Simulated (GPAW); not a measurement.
**Cost against accuracy in the optics of AlSn3P (model structure)**

How far do the settings move the optical read-outs of AlSn3P (model structure)? The structure is a model built here, which may or may not match a known phase. It was built so: All N replaced by P and Ti replaced by Sn in the Pm-3m structure of Ti3AlN. The cell given below was relaxed beforehand with the unnamed code.

Main program and level: GPAW 26.7.0; DFT, RPBE, plane-wave PAW (GPAW data sets), scalar-relativistic, RPA, optical limit.

### 1. Set-up

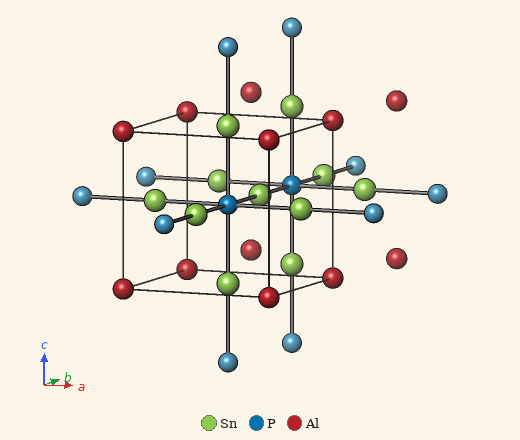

Start, viewed slightly off an axis; tin green, phosphorus blue, aluminium red. 1×2×1 cells are drawn. Some periodic images of atoms are drawn too.

Structure file:

```cif
data_structure
_symmetry_space_group_name_H-M 'P 1'
_symmetry_Int_Tables_number 1
_cell_length_a 5.2709
_cell_length_b 5.2709
_cell_length_c 5.2709
_cell_angle_alpha 90.000
_cell_angle_beta 90.000
_cell_angle_gamma 90.000
_cell_volume 146.43
loop_
_atom_site_label
_atom_site_type_symbol
_atom_site_fract_x
_atom_site_fract_y
_atom_site_fract_z
_atom_site_occupancy
Sn1 Sn 0.00000 0.50000 0.50000 1
Sn2 Sn 0.50000 0.50000 0.00000 1
Sn3 Sn 0.50000 0.00000 0.50000 1
P4 P 0.50000 0.50000 0.50000 1
Al5 Al 0.00000 0.00000 0.00000 1
```

### 2. Bands for the response

At the fixed density, many empty bands are solved on the mesh of the response, since the spectrum sums over them.

This step: DFT, RPBE, plane-wave PAW (GPAW data sets), scalar-relativistic, bands at fixed density (GPAW 26.7.0).

Input file nscf.py:

```python
from ase.dft.bandgap import bandgap
from gpaw import GPAW, FermiDirac

calc = GPAW('gs.gpw').fixed_density(kpts={'size': (6, 6, 6), 'gamma': True}, nbands=60, convergence={'bands': 54},
                                    occupations=FermiDirac(0.05), txt='nscf.txt')
print('gap (eV)', bandgap(calc, output=None)[0])
print('direct gap (eV)', bandgap(calc, direct=True, output=None)[0])
calc.write('full.gpw', mode='all')
```

Run with:

```console
$ OMP_NUM_THREADS=1 python nscf.py
```

Numbers of over 12 decimals in the logs are rounded to 6 here.

Output:

```text
Diagonalizing LCAO Hamiltonian
Converting LCAO to pw mode
convergence criteria:
- Maximum integral of absolute [eigenst]ate change: 4e-08 eV^2 / valence electron
maximum number of iterations: 150

SCF iterations
|iter     |      energy | eigst |  dens |
|iter:   1||             | +2.90 |       |
|iter:   2||             | +1.75 |       |
|iter:   3||             | +0.84 |       |
[...]
|iter:  16||             | -6.99 |       |
|iter:  17||             | -7.31 |       |
|iter:  18||             | -7.62c|       |
SCF steps: 18
  __  _  _
 | _ |_)|_||  |
 |__||  | ||/\| - 26.7.0

Versions:
  Python: 3.12.14
  ASE:    3.29.0
  Numpy:  2.5.5
  Scipy:  1.18.1
  Libxc:  7.0.0

Input parameters:
  mode=PW(ecut=400.0),
  convergence={'bands': 54},
  gpts=array([25, 25, 25]),
  kpts=MonkhorstPack(size=(6, 6, 6), gamma=True),
  maxiter=150,
  nbands=60,
  occupations=Occupations(name='fermi-dirac', width=0.05, fixmagmom=False),
  parallel={},
  xc=XC(name='RPBE')

--- standard output ---
gap (eV) 0.0
direct gap (eV) 0.0
```

It took 63 s on 1 thread of Arm Neoverse V2, shared host; peak memory 0.23 GiB.

### 3. Dielectric function, RPA

Local fields let the induced charge screen the field inside the cell, which as a rule lowers ε, most along directions where the density is uneven.

This step: DFT, RPBE, plane-wave PAW (GPAW data sets), scalar-relativistic, RPA, optical limit (GPAW 26.7.0).

Input file df.py:

```python
from gpaw.response.df import DielectricFunction

df = DielectricFunction('full.gpw', frequencies={'type': 'nonlinear', 'domega0': 0.03, 'omega2': 8},
                        ecut=80,
                        eta=0.1,
                        nbands=54,
                        rate=0.2,
                        txt='df.txt')
for direction in ['x']:
    df.get_dielectric_function(xc='RPA', direction=direction, filename=f'df_{direction}.csv')
```

Run with:

```console
$ OMP_NUM_THREADS=1 python df.py
```

Output:

```text
Using integrator: PointIntegrator
NonLinearFrequencyDescriptor(from 0.000 to 38.846 eV, 431 points)
Nonperiodic BCs:  [False False False]
Using integrator: PointIntegrator
NonLinearFrequencyDescriptor(from 0.000 to 38.846 eV, 431 points)
Nonperiodic BCs:  [False False False]
Using integrator: PointIntegrator

Calculating chi0 body with:
    Ground state adapter containing:
    Number of spins: 1
    Number of kpoints: 216
    Number of irreducible kpoints: 20
    Number of completely occupied states: 23
    Number of partially occupied states: 28

[...]
Integral kind: spectral function wings

Calculating drude chi0 with:
    Number of frequency points:431
    Plasma frequency decay rate: 0.2 eV

    Ground state adapter containing:
    Number of spins: 1
    Number of kpoints: 216
    Number of irreducible kpoints: 20
    Number of completely occupied states: 23
    Number of partially occupied states: 28

Symmetries of q_c:
    Direct symmetries (Uq -> q): 48
    Indirect symmetries (TUq -> q): 0
In total 48 allowed symmetries.

20 groups of equivalent kpoints. 90.740741% reduction.

Integral kind: intraband
Plasma frequency:
[[5.94+0.j 0.  +0.j 0.  +0.j]
 [0.  +0.j 5.94+0.j 0.  +0.j]
 [0.  +0.j 0.  +0.j 5.94+0.j]]
```

It took 23 s on 1 thread; peak memory 1.5 GiB.

Sum at mesh points, not converged in k. Im ε, E ∥ x against photon energy; read off at these points:

```
photon energy (eV)  Im ε, E ∥ x
                 1         73.4
                 2         13.9
                 3         3.59
                 4         2.45
                 5         3.04
                 6         1.41
                 7         1.00
                 8        0.910
                 9        0.764
                10        0.520
                11        0.410
                12        0.385
                13        0.326
```

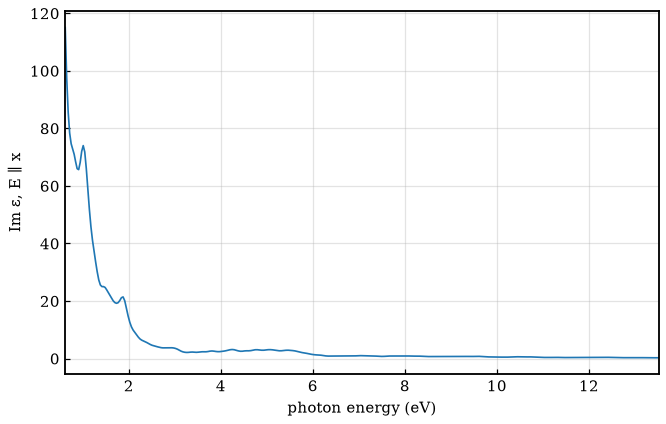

Im ε, E ∥ x, plotted against photon energy.

The Im ε, E ∥ x has a distinct peak at 1.01 eV. 

### 4. Carrier damping, 0.01 eV

The carriers' scattering rate is a typed number in the Drude term.

df.py, as its differences from that of step 3:

```diff
@@ -6,3 +6,3 @@
                         nbands=54,
-                        rate=0.2,
+                        rate=0.01,
                         txt='df.txt')
```

Run with:

```console
$ OMP_NUM_THREADS=1 python df.py
```

Output:

```text
Using integrator: PointIntegrator
NonLinearFrequencyDescriptor(from 0.000 to 38.846 eV, 431 points)
Nonperiodic BCs:  [False False False]
Using integrator: PointIntegrator
NonLinearFrequencyDescriptor(from 0.000 to 38.846 eV, 431 points)
Nonperiodic BCs:  [False False False]
Using integrator: PointIntegrator

Calculating chi0 body with:
    Ground state adapter containing:
    Number of spins: 1
    Number of kpoints: 216
    Number of irreducible kpoints: 20
    Number of completely occupied states: 23
    Number of partially occupied states: 28

[...]
Integral kind: spectral function wings

Calculating drude chi0 with:
    Number of frequency points:431
    Plasma frequency decay rate: 0.01 eV

    Ground state adapter containing:
    Number of spins: 1
    Number of kpoints: 216
    Number of irreducible kpoints: 20
    Number of completely occupied states: 23
    Number of partially occupied states: 28

Symmetries of q_c:
    Direct symmetries (Uq -> q): 48
    Indirect symmetries (TUq -> q): 0
In total 48 allowed symmetries.

20 groups of equivalent kpoints. 90.740741% reduction.

Integral kind: intraband
Plasma frequency:
[[5.94+0.j 0.  +0.j 0.  +0.j]
 [0.  +0.j 5.94+0.j 0.  +0.j]
 [0.  +0.j 0.  +0.j 5.94+0.j]]
```

The job ended after 23 s (1 thread; peak memory 1.5 GiB).

The Im ε has structure finer than the step of the table below, so its rows give means over 1 eV, whole bins alone (the curve runs from 0.619 to 13.5 eV). Peaks (eV: height): carrier damping, 0.01 eV 1.0: 62.0.

The runs together. The Im ε by photon energy; means over each step:

```
photon energy (eV)  base run  carrier damping, 0.01 eV
                 2      13.9                      12.1
                 3      3.20                      2.68
                 4      2.61                      2.40
                 5      2.89                      2.78
                 6      1.62                      1.55
                 7     0.915                     0.875
                 8     0.851                     0.825
                 9     0.746                     0.728
                10     0.594                     0.580
                11     0.464                     0.454
                12     0.392                     0.384
                13     0.315                     0.308
```

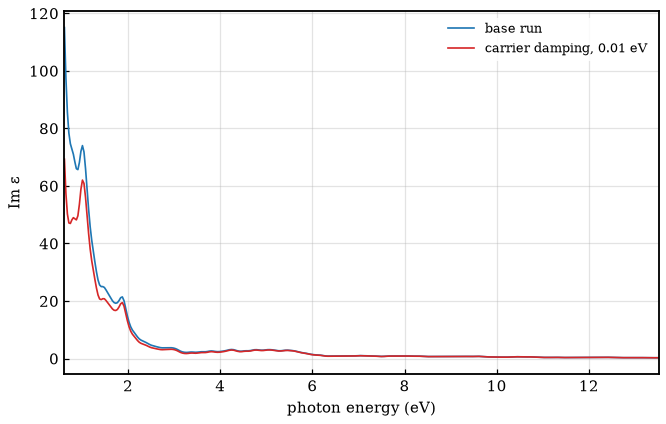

Im ε against photon energy.

### 5. Another setting tried

In this try the input is made faulty on purpose, to show what that does.

df.py, as its differences from that of step 4:

```diff
@@ -6,3 +6,4 @@
                         nbands=54,
-                        rate=0.01,
+                        rate=0.2,
+                        intraband=False,
                         txt='df.txt')
```

Run with:

```console
$ OMP_NUM_THREADS=1 python df.py
```

Output:

```text
Using integrator: PointIntegrator
NonLinearFrequencyDescriptor(from 0.000 to 38.846 eV, 431 points)
Nonperiodic BCs:  [False False False]
Using integrator: PointIntegrator
NonLinearFrequencyDescriptor(from 0.000 to 38.846 eV, 431 points)
Nonperiodic BCs:  [False False False]

Calculating chi0 body with:
    Ground state adapter containing:
    Number of spins: 1
    Number of kpoints: 216
    Number of irreducible kpoints: 20
    Number of completely occupied states: 23
    Number of partially occupied states: 28

    Linear response parametrization:
    q_c: [0.0, 0.0, 0.0]
    Number of frequency points: 431
    Planewave cutoff: 80.0
    Number of bands: 54
    Number of planewaves: 251
    Broadening (eta): 0.1

Integrating chi0 body.

Symmetries of q_c:
    Direct symmetries (Uq -> q): 48
    Indirect symmetries (TUq -> q): 0
In total 48 allowed symmetries.

20 groups of equivalent kpoints. 90.740741% reduction.

Integral kind: spectral function

Calculating chi0 optical extensions with:
    Ground state adapter containing:
    Number of spins: 1
    Number of kpoints: 216
    Number of irreducible kpoints: 20
    Number of completely occupied states: 23
    Number of partially occupied states: 28

    Linear response parametrization:
    Number of frequency points: 431
    Planewave cutoff: 80.0
    Number of bands: 54
    Number of planewaves: 251
    Broadening (eta): 0.1
Integrating chi0 head and wings.

Symmetries of q_c:
    Direct symmetries (Uq -> q): 48
    Indirect symmetries (TUq -> q): 0
In total 48 allowed symmetries.

20 groups of equivalent kpoints. 90.740741% reduction.

Integral kind: spectral function wings
```

Wall time 23 s (1 thread); peak memory 1.5 GiB.

The run finished. A setting was moved off its sound value on purpose, so it serves as a test and not as the result.

The fault put into the input: the carriers' term left out of a metal.

The cure is to go back to the base run's input.

The Im ε has structure finer than the step of the table below, so its rows give means over 1 eV, whole bins alone (the curve runs from 0.619 to 13.5 eV). Peaks (eV: height): this run 1.0: 61.3.

The runs together. Im ε against photon energy; means over each step:

```
photon energy (eV)  sound run  this run
                 2       13.9      12.0
                 3       3.20      2.66
                 4       2.61      2.38
                 5       2.89      2.78
                 6       1.62      1.55
                 7      0.915     0.873
                 8      0.851     0.823
                 9      0.746     0.727
                10      0.594     0.579
                11      0.464     0.454
                12      0.392     0.384
                13      0.315     0.308
```

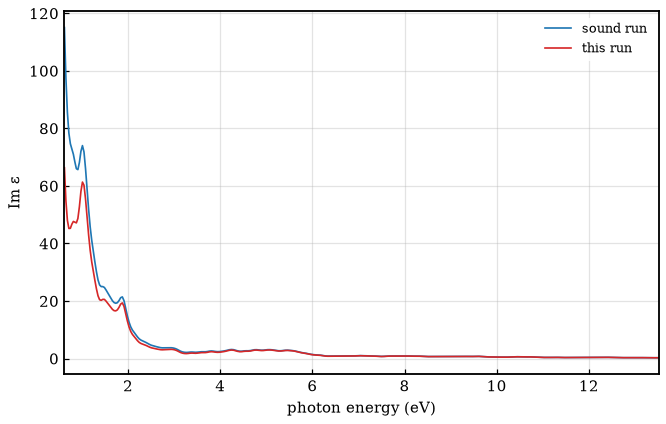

Im ε, plotted against photon energy.

### 6. ALDA kernel

The adiabatic LDA kernel adds short-range exchange and correlation to the response; in crystals it binds no excitons.

This step: DFT, RPBE, plane-wave PAW (GPAW data sets), scalar-relativistic, linear-response TDDFT with the ALDA kernel, optical limit (GPAW 26.7.0).

df.py, as its differences from that of step 5:

```diff
@@ -7,5 +7,4 @@
                         rate=0.2,
-                        intraband=False,
                         txt='df.txt')
 for direction in ['x']:
-    df.get_dielectric_function(xc='RPA', direction=direction, filename=f'df_{direction}.csv')
+    df.get_dielectric_function(xc='ALDA', direction=direction, filename=f'df_{direction}.csv')
```

Run with:

```console
$ OMP_NUM_THREADS=1 python df.py
```

Output:

```text
Using integrator: PointIntegrator
NonLinearFrequencyDescriptor(from 0.000 to 38.846 eV, 431 points)
Nonperiodic BCs:  [False False False]
Using integrator: PointIntegrator
NonLinearFrequencyDescriptor(from 0.000 to 38.846 eV, 431 points)
Nonperiodic BCs:  [False False False]
Using integrator: PointIntegrator

Calculating chi0 body with:
    Ground state adapter containing:
    Number of spins: 1
    Number of kpoints: 216
    Number of irreducible kpoints: 20
    Number of completely occupied states: 23
    Number of partially occupied states: 28

[...]
Integral kind: spectral function wings

Calculating drude chi0 with:
    Number of frequency points:431
    Plasma frequency decay rate: 0.2 eV

    Ground state adapter containing:
    Number of spins: 1
    Number of kpoints: 216
    Number of irreducible kpoints: 20
    Number of completely occupied states: 23
    Number of partially occupied states: 28

Symmetries of q_c:
    Direct symmetries (Uq -> q): 48
    Indirect symmetries (TUq -> q): 0
In total 48 allowed symmetries.

20 groups of equivalent kpoints. 90.740741% reduction.

Integral kind: intraband
Plasma frequency:
[[5.94+0.j 0.  +0.j 0.  +0.j]
 [0.  +0.j 5.94+0.j 0.  +0.j]
 [0.  +0.j 0.  +0.j 5.94+0.j]]
```

Wall time 42 s (1 thread); peak memory 2.9 GiB.

The runs together. Im ε against photon energy; read off at these points:

```
photon energy (eV)  base run  ALDA kernel
               1.0      73.4         74.3
               1.5      24.4         24.4
               2.0      13.9         13.9
               2.5      4.67         4.68
               3.0      3.59         3.68
               3.5      2.21         2.29
               4.0      2.45         2.55
               4.5      2.63         2.75
               5.0      3.04         3.23
               5.5      2.87         2.92
               6.0      1.41         1.41
               6.5     0.909        0.950
               7.0      1.00         1.06
               7.5     0.753        0.808
               8.0     0.910        0.964
               8.5     0.708        0.743
               9.0     0.764        0.800
               9.5     0.744        0.765
              10.0     0.520        0.540
              10.5     0.608        0.626
              11.0     0.410        0.419
              11.5     0.360        0.372
              12.0     0.385        0.404
              12.5     0.396        0.362
              13.0     0.326        0.329
              13.5     0.282        0.290
```

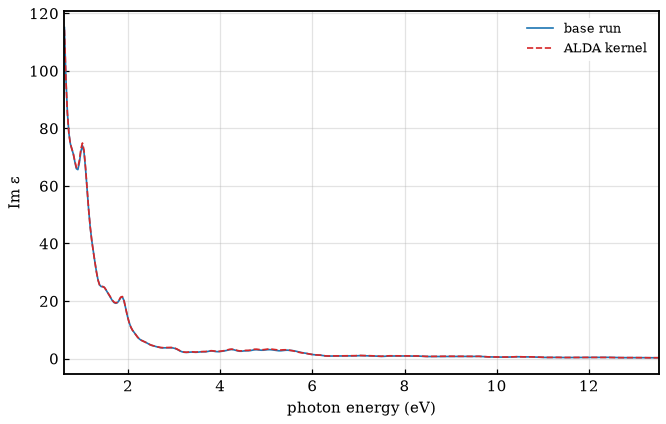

Im ε against photon energy.

The Im ε (base run) has a distinct peak at 1.01 eV. 

### 7. Coarser mesh, 4×4×4

The spectrum is a sum over the zone, so the mesh is the first thing to converge.

This step: DFT, RPBE, plane-wave PAW (GPAW data sets), scalar-relativistic, bands at fixed density (GPAW 26.7.0).

nscf.py, as its differences from that of step 2:

```diff
@@ -3,3 +3,3 @@
 
-calc = GPAW('gs.gpw').fixed_density(kpts={'size': (6, 6, 6), 'gamma': True}, nbands=60, convergence={'bands': 54},
+calc = GPAW('gs.gpw').fixed_density(kpts={'size': (4, 4, 4), 'gamma': True}, nbands=60, convergence={'bands': 54},
                                     occupations=FermiDirac(0.05), txt='nscf.txt')
```

Run with:

```console
$ OMP_NUM_THREADS=1 python nscf.py
```

Output:

```text
Diagonalizing LCAO Hamiltonian
Converting LCAO to pw mode
convergence criteria:
- Maximum integral of absolute [eigenst]ate change: 4e-08 eV^2 / valence electron
maximum number of iterations: 150

SCF iterations
|iter     |      energy | eigst |  dens |
|iter:   1||             | +2.90 |       |
|iter:   2||             | +1.75 |       |
|iter:   3||             | +0.84 |       |
[...]
|iter:  15||             | -6.89 |       |
|iter:  16||             | -7.19 |       |
|iter:  17||             | -7.53c|       |
SCF steps: 17
  __  _  _
 | _ |_)|_||  |
 |__||  | ||/\| - 26.7.0

Versions:
  Python: 3.12.14
  ASE:    3.29.0
  Numpy:  2.5.5
  Scipy:  1.18.1
  Libxc:  7.0.0

Input parameters:
  mode=PW(ecut=400.0),
  convergence={'bands': 54},
  gpts=array([25, 25, 25]),
  kpts=MonkhorstPack(size=(4, 4, 4), gamma=True),
  maxiter=150,
  nbands=60,
  occupations=Occupations(name='fermi-dirac', width=0.05, fixmagmom=False),
  parallel={},
  xc=XC(name='RPBE')

--- standard output ---
gap (eV) 0.0
direct gap (eV) 0.0
```

It took 31 s on 1 thread; peak memory 0.2 GiB.

### 8. Dielectric function on the coarser mesh, 4×4×4

This step: DFT, RPBE, plane-wave PAW (GPAW data sets), scalar-relativistic, RPA, optical limit (GPAW 26.7.0).

df.py, as its differences from that of step 6:

```diff
@@ -9,2 +9,2 @@
 for direction in ['x']:
-    df.get_dielectric_function(xc='ALDA', direction=direction, filename=f'df_{direction}.csv')
+    df.get_dielectric_function(xc='RPA', direction=direction, filename=f'df_{direction}.csv')
```

Run with:

```console
$ OMP_NUM_THREADS=1 python df.py
```

Output:

```text
Using integrator: PointIntegrator
NonLinearFrequencyDescriptor(from 0.000 to 38.846 eV, 431 points)
Nonperiodic BCs:  [False False False]
Using integrator: PointIntegrator
NonLinearFrequencyDescriptor(from 0.000 to 38.846 eV, 431 points)
Nonperiodic BCs:  [False False False]
Using integrator: PointIntegrator

Calculating chi0 body with:
    Ground state adapter containing:
    Number of spins: 1
    Number of kpoints: 64
    Number of irreducible kpoints: 10
    Number of completely occupied states: 23
    Number of partially occupied states: 28

[...]
Integral kind: spectral function wings

Calculating drude chi0 with:
    Number of frequency points:431
    Plasma frequency decay rate: 0.2 eV

    Ground state adapter containing:
    Number of spins: 1
    Number of kpoints: 64
    Number of irreducible kpoints: 10
    Number of completely occupied states: 23
    Number of partially occupied states: 28

Symmetries of q_c:
    Direct symmetries (Uq -> q): 48
    Indirect symmetries (TUq -> q): 0
In total 48 allowed symmetries.

10 groups of equivalent kpoints. 84.375% reduction.

Integral kind: intraband
Plasma frequency:
[[3.36+0.j 0.  +0.j 0.  +0.j]
 [0.  +0.j 3.36+0.j 0.  +0.j]
 [0.  +0.j 0.  +0.j 3.36+0.j]]
```

Elapsed: 18 s, on 1 thread; peak memory 1.5 GiB.

The sum runs over mesh points 0.30 Å⁻¹ apart with no interpolation, so peaks are partly noise of the mesh, and the Drude plasma energy, a sum over the Fermi surface, isn't converged.

The Im ε has structure finer than the step of the table below, so its rows give means over 1 eV, whole bins alone (the curve runs from 0.619 to 13.5 eV). Peaks (eV: height): dielectric function on the coarser mesh, 4×4×4 0.7: 216.

The runs together. Im ε against photon energy; means over each step:

```
photon energy (eV)  base run  dielectric function on the coarser mesh, 4×4×4
                 2      13.9                                            11.4
                 3      3.20                                            2.91
                 4      2.61                                            2.15
                 5      2.89                                            2.21
                 6      1.62                                            1.38
                 7     0.915                                           0.991
                 8     0.851                                           0.945
                 9     0.746                                           0.649
                10     0.594                                           0.598
                11     0.464                                           0.437
                12     0.392                                           0.381
                13     0.315                                           0.251
```

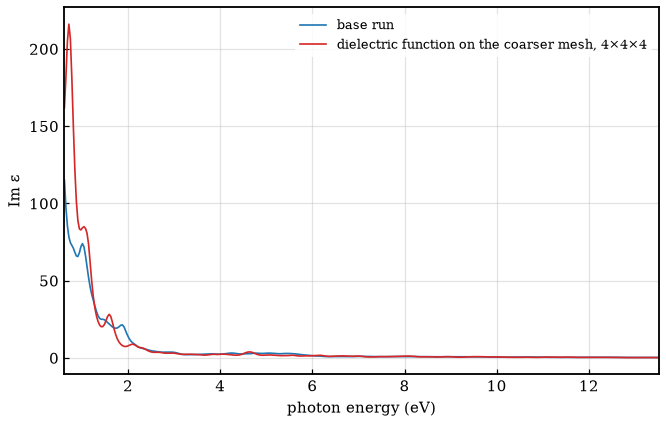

Im ε, plotted against photon energy.

### 9. Results

**Reading.** The carriers' damping of 0.2 eV is typed, not computed; it shapes the response at the lowest energies. Spin-orbit coupling is left out although heavy atoms are present. The curves end at 14 eV, about where the summed bands run out. GPAW's carrier term has the form −ωp²/(ω + i·rate)², which damps like twice the rate and fails at low energy, so the curves leave the lowest energies out. In the base run the sum runs over mesh points 0.20 Å⁻¹ apart with no interpolation, so peaks are partly noise of the mesh, and the Drude plasma energy, a sum over the Fermi surface, isn't converged.

[Machine, clock and banner lines and Python warnings are left out of the logs.]

[Logs are printed without paths, hosts, clocks, repeated set-up lines and the standing remarks that a program may print on its own settings, such as how far it seeks lower states.]

[Hosts, paths, dates, database ids (printed as entryN), source tags and the programs' standing remarks are cut or masked in the printed files.]
